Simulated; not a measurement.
# The (110) face of CsCl-type AlNi (12-atom slab): surface electronic structure, part 3 of 3

Wanted: the bands by layer, the work function or ionisation potential, and valence spectra of the (110) face of CsCl-type AlNi (12-atom slab).

From the literature, measured:
- Work function, clean surface: 4.81 eV (photoemission low-energy cutoff; clean sputtered and annealed single crystal). “The Static and Dynamic Lattice Changes Induced by Hydrogen Adsorption on NiAl(110)”, 2002, arxiv:cond-mat/0205623.
- Band energy, Sigma4 surface state at Gamma-bar against Fermi level, clean surface: -1.1 eV (ARUPS, normal emission, 17 eV photons; clean single crystal). “The Static and Dynamic Lattice Changes Induced by Hydrogen Adsorption on NiAl(110)”, 2002, arxiv:cond-mat/0205623.

DFT, PBEsol, plane-wave PAW, scalar-relativistic; PAW set soft_1.

So far, work function, upper face (eV): step 2 (relaxation) 4.88.

## Step 3: Layer-resolved bands, DOS and potential (continued)

The intensity has structure finer than the step of the table below, so its rows give means over 1 eV, whole bins alone (the curve runs from -12.8 to 1.43 eV). Peaks (eV: height): Al K-beta -3.6: 99.9; Al K-beta, E along x -3.6: 116, -0.4: 55.0; Al K-beta, E along y -3.7: 107, -1.9: 79.6; Al K-beta, E along z -2.9: 90.3; Al L2,3 -8.7: 52.8, -6.1: 99.1, -2.2: 27.4, -0.2: 24.5.

Shapes are the site's partial DOS without matrix elements, which overweights lines from ligand s bands. Intensity against emission energy less the core level's binding energy, zero at the Fermi level; means over each step; values in % of the unpolarised maximum:

```tsv
emission energy less the core level's binding energy (eV)	Al K-beta	Al K-beta, E along x	Al K-beta, E along y	Al K-beta, E along z	Al L2,3	Ni L-alpha
-12	1.11	1.15	1.10	1.09	0.0170	0.199
-11	3.23	3.24	3.10	3.35	6.67	0.253
-10	11.3	11.6	11.0	11.3	23.1	0.346
-9	22.2	23.0	21.7	21.8	36.5	0.529
-8	31.9	33.8	31.4	30.6	46.5	0.909
-7	41.3	44.1	40.4	39.4	66.2	1.77
-6	50.2	55.6	48.0	47.0	88.0	4.05
-5	59.2	65.6	58.0	54.1	69.9	8.02
-4	86.0	95.9	92.8	69.3	40.0	19.1
-3	91.0	98.1	91.2	83.6	14.0	45.4
-2	69.9	56.5	72.5	80.6	19.5	88.2
-1	56.4	43.9	67.3	57.8	9.51	43.7
0	37.5	32.7	39.8	38.0	10.9	13.1
```

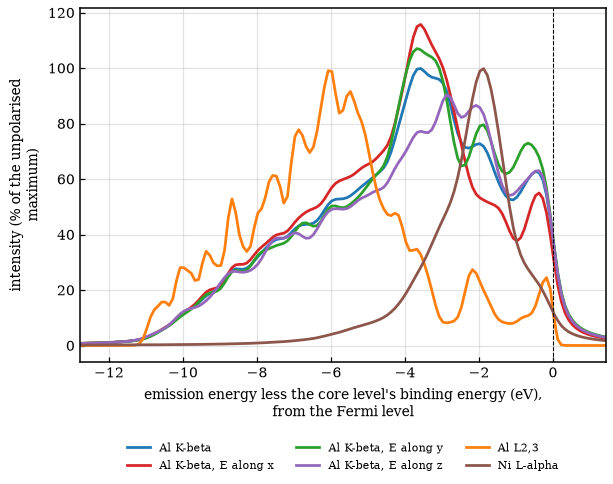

Intensity against emission energy less the core level's binding energy.

Window up to 2.7 eV. Shell moments, by row:

```tsv
element	shell	occupied states an atom	centre of occupied part (eV)	rms width of occupied part (eV)	centre up to the window's top (eV)	rms width up to the window's top (eV)
Al	3s	0.9373	-6.027	2.331	-4.664	3.648
Al	3p	2.26	-4.039	2.498	-2.871	3.133
Ni	4s	0.532	-5.52	3.126	-3.6	4.259
Ni	4p*	0.231	-2.737	1.954	-0.9199	2.664
Ni	3d	9.037	-2.222	1.11	-2.05	1.316
```

Shapes are the site's partial DOS without matrix elements, which overweights lines from ligand s bands. Emission peaks, by row:

```tsv
line	energy (eV)	height (%)
Al K-beta	-3.6	100
Al K-beta	-2	72.8
Al K-beta	-0.45	62.84
Al K-beta, E along x	-3.6	115.9
Al K-beta, E along x	-0.4	55.1
Al K-beta, E along y	-6.7	44.32
Al K-beta, E along y	-5.95	50.42
Al K-beta, E along y	-3.65	107.1
Al K-beta, E along y	-1.9	79.79
Al K-beta, E along y	-0.7	72.97
Al K-beta, E along z	-8.6	26.78
Al K-beta, E along z	-6.95	40.67
Al K-beta, E along z	-3.6	77.27
Al K-beta, E along z	-2.85	90.52
Al K-beta, E along z	-2.1	86.57
Al K-beta, E along z	-0.4	63.19
Al L2,3	-9.35	34.28
Al L2,3	-8.65	52.96
Al L2,3	-7.55	61.46
Al L2,3	-6.9	77.88
Al L2,3	-6.05	100
Al L2,3	-5.5	91.9
Al L2,3	-4.25	47.89
Al L2,3	-3.7	34.89
Ni L-alpha	-1.9	100
```

Table of broadened DOS, unweighted empty DOS by E, zero at the Fermi level; read off at these points:

```tsv
E (eV)	broadened DOS, unweighted empty DOS (states/eV/cell)
-0.93	4.3e-5
-0.72	0.00192
-0.53	0.0377
-0.42	0.124
-0.23	0.751
-0.03	2.26
0.17	3.79
0.28	4.18
0.38	4.31
0.47	4.25
0.68	3.89
0.88	3.47
0.97	3.26
1.18	2.85
1.38	2.53
1.57	2.46
1.68	2.53
1.88	2.95
2.08	3.57
```

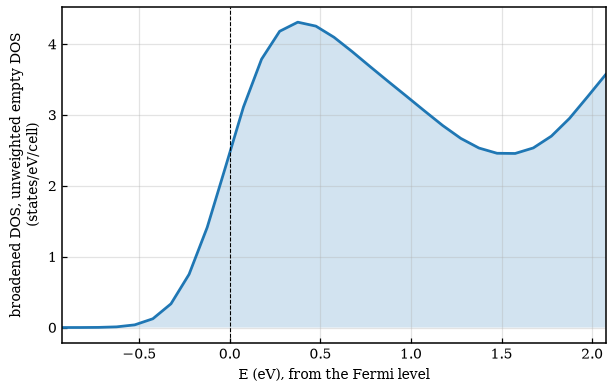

Broadened DOS, unweighted empty DOS against E.

The spectra weight each projected shell by its atomic cross section (Dirac–Hartree–Slater) and angular factor, for linear light with the analyser at 10° from the polarisation. Broadening, on top of any smearing of the DOS itself: a Gaussian of 0.15 eV and a Lorentzian of 0.2 eV plus 0 times the binding energy (full widths), Fermi edge at 20 K. Each atom is damped by exp[−depth/(λ cos θ)], θ = 30° from the normal, λ from the universal curve. Curves are cut 10 eV under the photon energy, above any shell that the free atom's threshold puts out of reach, or at the lower edge of the window: 11.2 eV at 21.2 eV, 12.8 eV at 150 eV, 12.8 eV at 1486.7 eV, 12.8 eV at 5950 eV and 12.8 eV at 8047.8 eV. A star in tables and legends marks shells that hold the states left over by the projection (1.5 % of the filled ones), a stand-in for orbitals that the files don't project on. Dipole terms alone, which is rough above 3 keV; no background, satellites or final-state effects.

How the area divides among the shells (%):

```tsv
shell	21.2 eV	150 eV	1486.7 eV	5950 eV	8047.8 eV
Al 3s	8.6	1.0	7.1	27.8	31.5
Al 3p	2.5	1.3	1.3	1.0	0.8
Ni 4s	1.1	0.3	4.2	30.2	39.2
Ni 3d	86.5	97.4	87.0	40.2	27.7
```

Regions along c: top from 15.1 to 22.2 Å, middle from 11.1 to 15.1 Å.

The largest force component on a free atom is 0.021 eV/Å, so the atoms are at rest for these settings too. The work function differs by 0.04 eV from that of the relaxation's coarser mesh, a measure of the mesh error. The starting moments died away, so the state found is non-magnetic. At the Fermi level the DOS is 5.46 states/eV a cell, and on the broadened curves Ni 3d holds 52 % of the total there.

## Step 4: Outcome

| Quantity | Value |
| --- | --- |
| work function | 4.84 eV |
| Ni 3d centre of the filled part above −10 eV, from the plotted curve, layer 1 | -1.96 eV |
| Ni 3d centre of the filled part above −10 eV, from the plotted curve, layer 3 | -2.37 eV |
| Ni 3d centre of the filled part above −10 eV, from the plotted curve, middle | -2.37 eV |

**Reading.** The Fermi level of the (110) face of CsCl-type AlNi (12-atom slab) lies 4.84 eV below the vacuum. Only the strongest levels a point were stored, too few to count surface states. At 21.2 eV the valence spectrum has its highest listed peak within 10.8 eV at 1.9 eV (Ni 3d). At 1486.7 eV the valence spectrum has its highest listed peak within 12.4 eV at 1.9 eV (Ni 3d). The shell named is the one with most of the intensity, cross sections included, not always the one with most states there. In the main run, from 1486.7 eV towards hard X-rays the Ni 4s share grows by 35 points, as its cross section falls more slowly with photon energy than those of the shells it gains on. Against experiment, the work function is 4.84 eV here and 4.81 eV measured (“The Static and Dynamic Lattice Changes Induced by Hydrogen Adsorption on NiAl(110)”, 2002, arxiv:cond-mat/0205623), alike to 0.05 eV. The slab's own atoms span 10.3 Å, so bulk bands appear as a few quantum-well levels, and states of the two faces can mix.

Wall times of the underlying runs (PBEsol, spin-polarised, AlNi, 12 atoms, cutoff 420 eV), all on 4 threads of Intel Xeon 6975P-C (Granite Rapids), shared host:

| run | k-mesh | wall time |
| --- | --- | --- |
| relaxation of atoms | 10×8×1 | 72 s |
| SCF, states at listed k-points and DOS | 14×10×1 | 41 s |

[Logs are printed without paths, hosts, clocks, repeated set-up lines and the standing remarks that a program may print on its own settings, such as how far it seeks lower states.]

[Hosts, paths, dates, database ids (printed as entryN), source tags and the programs' standing remarks are cut or masked in the printed files.]

[Maps of the electrostatic potential energy from the program leave out the sawtooth potential of an applied field or a dipole correction, so their vacuum need not be flat; work functions include it.]
